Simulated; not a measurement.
# ZrS: geometry relaxation

The run: geometry relaxation of ZrS (8 atoms in the cell). Method and program: DFT r2SCAN, scalar-relativistic, plane waves, PAW, no spin polarisation.

The structure derives from an entry of the Crystallography Open Database. It belongs to a series of runs on one base structure; here: 0 of 4 Zr sites taken by Mn, cell and atoms relaxed.

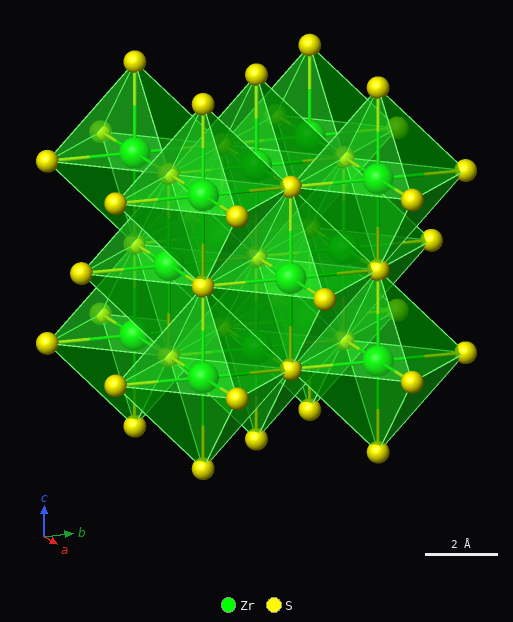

*The starting structure (polyhedral view of the cell of the calculation, seen slightly off an axis; polyhedra are completed across the faces of the cell). An atom can appear more than once, as a periodic image.*

## Results in brief

| quantity | value |
| --- | --- |
| outcome | converged |
| space group (tolerance 0.01 Å) | Fm-3m (225) |
| electrons treated | 72 |
| free energy | −20415.9015 eV |
| Fermi energy | 15.095 eV |
| gap on the k-point mesh | none (metallic) |
| pressure | −0.05 GPa |
| final volume | 142.64 Å³ |
| largest force (length of the vector) at the end | under 0.001 eV/Å |
| final cell | a = 5.225 Å, b = 5.225 Å, c = 5.225 Å, α = 90.00°, β = 90.00°, γ = 90.00° |
| hardware | 1 thread of Arm Neoverse V1, 24 GiB of memory available, shared host |
| wall time | 76 s |
| peak memory | 0.76 GiB |

## Input
```yaml
crystal:
  lattice:
    - [5.2249290071, 0.0, 0.0]
    - [0.0, -5.2249290071, 0.0]
    - [0.0, 0.0, -5.2249290071]
  atoms:
    - { symbol: Zr, position: [0.0, 1.0, 1.0] }
    - { symbol: Zr, position: [0.5, 0.5, 1.0] }
    - { symbol: Zr, position: [0.5, 1.0, 0.5] }
    - { symbol: Zr, position: [0.0, 0.5, 0.5] }
    - { symbol: S, position: [0.5, 0.0, 0.0] }
    - { symbol: S, position: [0.0, 0.5, 0.0] }
    - { symbol: S, position: [0.0, 0.0, 0.5] }
    - { symbol: S, position: [0.5, 0.5, 0.5] }
basis:
  ecutwfc: 500
kpoints:
  mp_grid: { grid: [8, 8, 8] }
hamiltonian:
  xc: r2scan
scf:
  occupations: { method: gaussian, width: 0.1 }
output:
  forces: true
  stress: true
  eigenvalues: true
relax:
  adjacent_minimum: "off"
  f_tol: 0.015
  max_steps: 60
  cell: { stress_tol: 0.15 }
```

Launch command:
```bash
dft run input.yaml --threads 1 --pin off --max-ram 2560MiB --backend cpu --events-out ev --progress --plain --runs-dir out
```

## The program's output
```
Engine: dft, aarch64-unknown-linux-gnu
Pseudopotentials: kind: paw
Pseudopotential: Zr, paw, valence charge 12, recommended cutoff 500 eV (meta_gga), Zr.paw
Pseudopotential: S, paw, valence charge 6, recommended cutoff 500 eV (meta_gga), S.paw
Functional definition: r2SCAN
  parameter k0 = 0.174
  parameter k1 = 0.065
  parameter a1 = 4.9479
  exchange = r2scan_x(k0 = k0, k1 = k1, a1 = a1)
  correlation = r2scan_c
Crystal: 8 atoms, lattice volume = 142.640 Å³
Basis set: ecut = 500 eV, 3695 PW (Γ), exchange–correlation on 160×160×160 points (64 copies of the dense FFT grid, shifted against one another)
Bands: 44, of which v1, the nominal top of the filled ones, is band 36 counted from 1 (35 counted from 0)
Symmetry: 192 space group operations
Space group: Fm-3m (ITA 225), of the structure as read, at distance tolerance 5.2e-5 Å
k-points: 35 of 512
Non-local potential: Zr, projectors of the file, l = 0: 3, l = 1: 2, l = 2: 2, l = 3: 2
Non-local potential: S, projectors of the file, l = 0: 2, l = 1: 2, l = 2: 2
PAW form: soft (Blöchl's): semilocal exchange-correlation on the pseudo side does not see the compensation charge
PAW frozen core: Zr, regenerated for the run's functional (the file was generated under x = pbe(κ = 0.804, μ = 0.2195149727645171), c = pbe(β = 0.06672455060314922))
PAW frozen core: S, regenerated for the run's functional (the file was generated under x = pbe(κ = 0.804, μ = 0.2195149727645171), c = pbe(β = 0.06672455060314922))
PAW one-centre angular grid: Zr, 590 points (default); XC on 160 Gauss nodes
PAW one-centre angular grid: S, 302 points (default); XC on 160 Gauss nodes
Initial density: superposition of atomic densities (neutral atoms: chi_scale 0, normalization atom), corrected by the library's trained network
Initial wavefunctions: pseudopotential atomic-orbital guess
Functional: x = r2scan, c = r2scan; τ floored in thin density (d = 2e-4 eV/Å³)
SCF iter   1: F=—  HF=-20415.627925 eV  |F-HF|=—  |Δ(HF+E_count)|=         —  Δρ=7.25e-3  dr2=7.31e-2  dr2_τ=6.75e-2  ethr=1.77e-3  ⟨swp⟩=5.5  Hψ=6159  notcnv=0
preconditioner: auto → Kerker (q_TF=auto, 2.434 Å⁻¹)  [metal: Δε(μ)=0.016 eV  Ē_g=8.436 eV  σ=0.100 eV  W_gap=0.09  n_scr=32 (ndim 8)  ℏωp=19.7 eV  f_vac=0.000  D(μ)=6.15/eV (n_scr^D=56)]
SCF iter   2: F=—  HF=-20415.902067 eV  |F-HF|=—  |Δ(HF+E_count)|=   2.74e-1  Δρ=4.77e-3  dr2=3.11e-2  dr2_τ=8.58e-4  ethr=1.01e-4  ⟨swp⟩=2.1  Hψ=3301  notcnv=0  defer=56
SCF iter   3: F=—  HF=-20415.901180 eV  |F-HF|=—  |Δ(HF+E_count)|=   8.88e-4  Δρ=9.10e-4  dr2=1.10e-3  dr2_τ=4.39e-4  ethr=4.31e-5  ⟨swp⟩=2.5  Hψ=2649  notcnv=0  defer=56
SCF iter   4: F=—  HF=-20415.901410 eV  |F-HF|=—  |Δ(HF+E_count)|=   2.30e-4  Δρ=3.45e-4  dr2=9.74e-5  dr2_τ=6.43e-6  ethr=1.53e-6  ⟨swp⟩=2.0  Hψ=2197  notcnv=0  defer=56
SCF iter   5: F=—  HF=-20415.901508 eV  |F-HF|=—  |Δ(HF+E_count)|=   9.79e-5  Δρ=7.42e-5  dr2=6.82e-6  dr2_τ=2.26e-7  ethr=1.35e-7  ⟨swp⟩=2.3  Hψ=2433  notcnv=0  defer=56
SCF iter   6: F=—  HF=-20415.901519 eV  |F-HF|=—  |Δ(HF+E_count)|=   1.14e-5  Δρ=1.78e-5  dr2=6.13e-7  dr2_τ=1.06e-8  ethr=9.47e-9  ⟨swp⟩=2.1  Hψ=2258  notcnv=0  defer=56
SCF iter   7: F=-20415.901520 eV  HF=-20415.901520 eV  |F-HF|=1.39e-8  |Δ(HF+E_count)|=   7.44e-7  Δρ=5.03e-6  dr2=3.52e-8  dr2_τ=4.42e-10  ethr=1.39e-10  ⟨swp⟩=9.5  Hψ=7183  notcnv=0
SCF 1 converged in 7 iterations: F = -20415.901520 eV  dr2 = 3.52e-8
  greatest PAW one-centre occupation: 0.989 electrons in one spin orbital (limit 2), on the Zr atom at site 3 (counted from 0), in its partial waves of l = 0
relax step   1: F+E_penalty+E_count = -20415.90151976 eV  Δ(F+E_penalty+E_count) = +0.000e0 eV  max|allowed force component| = 2.520e-28 eV/Å  Δτ_max = 0.0000 Å  P = -0.053 GPa  Ω = 142.640 Å³  (7 SCF iters, dr2 threshold 1.00e-7 eV, accepted)
Initial density: handed on by an earlier stage of this run
Initial wavefunctions: pseudopotential atomic-orbital guess (no wavefunctions were taken with the density)
iter 1 solved again at ethr=4.16e-8 eV; its pass at ethr=3.10e-3 eV (dr2=3.00e-5 eV) is discarded
SCF iter   1: F=—  HF=-20415.901519 eV  |F-HF|=—  |Δ(HF+E_count)|=         —  Δρ=4.84e-6  dr2=3.44e-8  dr2_τ=3.94e-10  ethr=4.16e-8  ⟨swp⟩=3.7  Hψ=10884  notcnv=0
preconditioner: auto → Kerker (q_TF=auto, 2.434 Å⁻¹)  [metal: Δε(μ)=0.020 eV  Ē_g=8.340 eV  σ=0.100 eV  W_gap=0.11  n_scr=32 (ndim 8)  ℏωp=19.7 eV  f_vac=0.000  D(μ)=6.25/eV (n_scr^D=56)]
SCF iter   2: F=—  HF=-20415.901520 eV  |F-HF|=—  |Δ(HF+E_count)|=   7.25e-7  Δρ=3.52e-6  dr2=1.72e-8  dr2_τ=2.48e-10  ethr=4.78e-11  ⟨swp⟩=2.2  Hψ=2773  notcnv=0
SCF iter   3: F=—  HF=-20415.901520 eV  |F-HF|=—  |Δ(HF+E_count)|=   9.23e-9  Δρ=1.15e-6  dr2=7.80e-10  dr2_τ=6.69e-10  ethr=2.39e-11  ⟨swp⟩=2.0  Hψ=2236  notcnv=0
SCF iter   4: F=-20415.901520 eV  HF=-20415.901520 eV  |F-HF|=1.64e-10  |Δ(HF+E_count)|=  3.09e-10  Δρ=6.20e-7  dr2=2.72e-10  dr2_τ=2.13e-11  ethr=1.00e-12  ⟨swp⟩=5.2  Hψ=5049  notcnv=0
SCF 2 converged in 4 iterations: F = -20415.901520 eV  dr2 = 2.72e-10
relax step   2: F+E_penalty+E_count = -20415.90151977 eV  Δ(F+E_penalty+E_count) = -7.203e-9 eV  max|allowed force component| = 9.248e-29 eV/Å  Δτ_max = 0.0000 Å  P = -0.054 GPa  Ω = 142.640 Å³  stress off target by 5.37e-2 GPa  SCF on the basis re-selected at this cell (its energy is not comparable with the rows above)  (4 SCF iters)
```

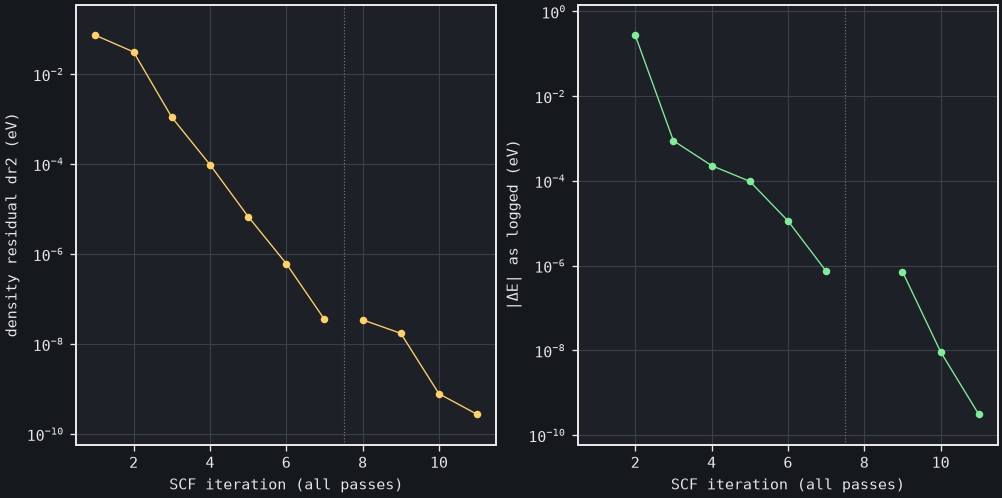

*Convergence of the self-consistent field: density residual dr2 and size of the energy change against the SCF iteration. The dotted lines part the SCF passes of the relaxation: geometry steps, rejected trials and re-solves on a re-selected basis.*

The passes take 7 and 4 iterations.

```
basis re-selected at this cell: Δ(F+E_penalty+E_count) = -7.203e-9 eV, ΔP = -0.000 GPa vs the last step (what re-selecting the basis moved, of the pressure what is left beyond the Pulay correction that the steps carried, after the strain that the cell walked since its last selection, with what the two solves' SCF thresholds leave and, on support functions, any second-order correction that the steps lacked; it is no measure of the basis error at this ecutwfc). This SCF's stress stands 5.37e-2 GPa from its target on what of the cell is left free (relax.cell.stress_tol is 1.50e-1 GPa) and its largest allowed force component is 9.25e-29 eV/Å (relax.f_tol is 1.50e-2 eV/Å): within both
SCF converged after 4 iterations
Free energy (F): -20415.901520 eV
Harris-Foulkes:  -20415.901520 eV  (|F-HF|=1.64e-10)
Internal energy: -20415.870246 eV  (E = F + TS)
E sigma→0 (E₀):  -20415.885883 eV
Entropy (-TS):   -0.031274 eV (-3.909 meV/atom)
Fermi energy:    15.094728 eV
--- Per-component energies (eV) ---
  E_band       = -321.065247
  E_kinetic    = 1778.120488
  E_local      = -2756.852761  (includes V_loc(G=0)·N_el)
  E_nonlocal   = 429.363334
  E_hartree    = 869.911939
  E_xc         = -999.052486
  E_vxc        = -1233.776685  (∫ρ·V_xc dr)
  E_paw        = -14322.491827  (= ΣΔE_a)
  E_vpaw       = -344.475067  (= ΣTr[D̂ρ^β])
  E_aug_tail   = 0.000034  (compensation charges beyond the density's cutoff)
  E_vtau       = 66.732022  (kinetic-family band-sum trace: ∫τ·v_τ [+ j·A + Jᵃ·Aᵃ] dr)
  E_ewald      = -5413.770934
  E_core_change = -1.098034  (= ΣΔE_core)
  E_smearing   = -0.031274  (= −TS)
  E_closure    = -0.000000  (closes the sum)
  Σ components = -20415.901520   (vs F -20415.901520, Δ=0.00e0)
--- Forces (eV/Å), atoms counted from 1 ---
  atom   1  Zr     0.00000000     0.00000000    -0.00000000
  atom   2  Zr     0.00000000     0.00000000     0.00000000
  atom   3  Zr     0.00000000     0.00000000    -0.00000000
  atom   4  Zr     0.00000000     0.00000000    -0.00000000
  atom   5  S      0.00000000    -0.00000000     0.00000000
  atom   6  S      0.00000000    -0.00000000    -0.00000000
  atom   7  S     -0.00000000    -0.00000000    -0.00000000
  atom   8  S      0.00000000    -0.00000000    -0.00000000
  max |Σ_I F_I| component: 4.62e-28 eV/Å
--- Stress (GPa, compression-positive) ---
       -0.053670       0.000000       0.000000
       -0.000000      -0.053670       0.000000
       -0.000000       0.000000      -0.053670
  P = ⅓ Tr σ = -0.0537 GPa (-0.537 kbar)
--- Band table (eV; the first three rows and the last of 35) ---
  k-point 0: bands = ["-36.7912", "-36.7525", "-36.7525", "-36.7525", "-14.3608", "-14.3608", "-14.3608", "-14.1855", "-14.1855", "-14.1855", "-14.1855", "-14.1855", "-14.1855", "-14.0687", "-14.0687", "-14.0687", "-1.8116", "-0.9373", "-0.9373", "-0.9373", "8.2680", "8.2680", "8.2680", "10.0961", "10.0961", "10.0961", "10.0961", "10.0961", "10.0961", "11.0708", "11.0708", "11.0708", "11.4548", "11.4548", "11.4548", "13.5965", "13.5965", "13.5965", "14.3423", "14.3423", "15.5849", "15.5849", "15.5849", "17.4929"]
  k-point 1: bands = ["-36.7897", "-36.7540", "-36.7525", "-36.7525", "-14.3542", "-14.3542", "-14.3528", "-14.1922", "-14.1922", "-14.1883", "-14.1883", "-14.1810", "-14.1810", "-14.0833", "-14.0732", "-14.0732", "-1.7423", "-0.9244", "-0.8924", "-0.8924", "8.1398", "8.2840", "8.2840", "9.7913", "9.7913", "9.7927", "9.7927", "10.0921", "10.0921", "10.4836", "10.9330", "10.9330", "11.5156", "11.9098", "11.9098", "13.4807", "13.8783", "13.8783", "14.3829", "14.8931", "15.5290", "15.8671", "15.8671", "17.3661"]
  k-point 2: bands = ["-36.7855", "-36.7581", "-36.7525", "-36.7525", "-14.3353", "-14.3353", "-14.3289", "-14.2113", "-14.2113", "-14.1952", "-14.1952", "-14.1684", "-14.1684", "-14.1231", "-14.0859", "-14.0859", "-1.5552", "-0.9089", "-0.7805", "-0.7805", "7.8827", "8.3384", "8.3384", "9.1601", "9.1601", "9.3194", "9.3194", "9.4369", "10.0917", "10.0917", "10.6542", "10.6542", "11.6946", "12.8254", "12.8254", "13.1749", "14.5007", "14.5708", "14.5708", "15.3745", "15.7448", "16.3866", "16.3866", "16.9263"]
  k-point 34: bands = ["-36.7617", "-36.7617", "-36.7617", "-36.7617", "-14.4499", "-14.4499", "-14.4499", "-14.4499", "-14.1003", "-14.1003", "-14.1003", "-14.1003", "-14.1003", "-14.1003", "-14.1003", "-14.1003", "-0.1750", "-0.1750", "-0.1750", "-0.1750", "6.4810", "6.4810", "6.4810", "6.4810", "8.5608", "8.5608", "8.5608", "8.5608", "8.5608", "8.5608", "8.5608", "8.5608", "16.5833", "16.5833", "16.5833", "16.5833", "16.5833", "16.5833", "16.5833", "16.5833", "16.9496", "16.9496", "16.9496", "16.9496"]
--- Relaxed structure (1 steps of the walk, 1 accepted, 1 SCFs on fresh bases) ---
  F+E_penalty+E_count = -20415.90151977 eV   max|allowed force component| = 9.248e-29 eV/Å   (the final SCF, on the basis selected at the relaxed cell)
  cell:  # Å, volume = 142.6400 Å³
    - [5.2249290071, 0.0, 0.0]
    - [0.0, -5.2249290071, 0.0]
    - [0.0, 0.0, -5.2249290071]
  atoms:
    - { symbol: Zr, position: [0.0, 0.9999999999999999, 0.9999999999999999] }
    - { symbol: Zr, position: [0.49999999999999994, 0.49999999999999994, 0.9999999999999999] }
    - { symbol: Zr, position: [0.49999999999999994, 0.9999999999999999, 0.49999999999999994] }
    - { symbol: Zr, position: [0.0, 0.49999999999999994, 0.49999999999999994] }
    - { symbol: S, position: [0.49999999999999994, 0.0, 0.0] }
    - { symbol: S, position: [0.0, 0.49999999999999994, 0.0] }
    - { symbol: S, position: [0.0, 0.0, 0.49999999999999994] }
    - { symbol: S, position: [0.49999999999999994, 0.49999999999999994, 0.49999999999999994] }
```

## Trajectory as extended XYZ (Å, eV, eV/Å), 2 frames, from step=1 to step=2
```
8
Lattice="5.2249 0.0000 0.0000 0.0000 -5.2249 0.0000 0.0000 0.0000 -5.2249" Properties=species:S:1:pos:R:3:forces:R:3 step=1 energy=-20415.90152 pressure_GPa=-0.05
Zr    0.0000   -5.2249   -5.2249    0.0000   0.0000   0.0000
Zr    2.6125   -2.6125   -5.2249    0.0000   0.0000   0.0000
Zr    2.6125   -5.2249   -2.6125    0.0000   0.0000   0.0000
Zr    0.0000   -2.6125   -2.6125    0.0000   0.0000   0.0000
S     2.6125    0.0000    0.0000    0.0000   0.0000   0.0000
S     0.0000   -2.6125    0.0000    0.0000   0.0000   0.0000
S     0.0000    0.0000   -2.6125    0.0000   0.0000   0.0000
S     2.6125   -2.6125   -2.6125    0.0000   0.0000   0.0000
8
Lattice="5.2249 0.0000 0.0000 0.0000 -5.2249 0.0000 0.0000 0.0000 -5.2249" Properties=species:S:1:pos:R:3:forces:R:3 step=2 energy=-20415.90152 pressure_GPa=-0.05
Zr    0.0000   -5.2249   -5.2249    0.0000   0.0000   0.0000
Zr    2.6125   -2.6125   -5.2249    0.0000   0.0000   0.0000
Zr    2.6125   -5.2249   -2.6125    0.0000   0.0000   0.0000
Zr    0.0000   -2.6125   -2.6125    0.0000   0.0000   0.0000
S     2.6125    0.0000    0.0000    0.0000   0.0000   0.0000
S     0.0000   -2.6125    0.0000    0.0000   0.0000   0.0000
S     0.0000    0.0000   -2.6125    0.0000   0.0000   0.0000
S     2.6125   -2.6125   -2.6125    0.0000   0.0000   0.0000
```

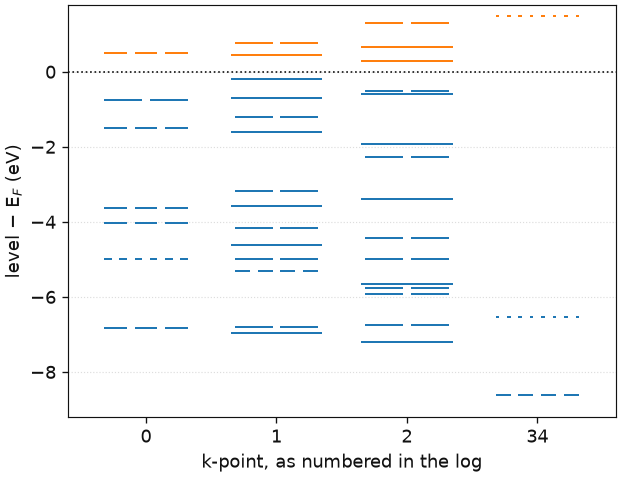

*Kohn–Sham levels near the Fermi level (dotted) at the few k-points that the log prints; levels within 0.02 eV of each other stand side by side.*

The system is metallic on the full mesh.
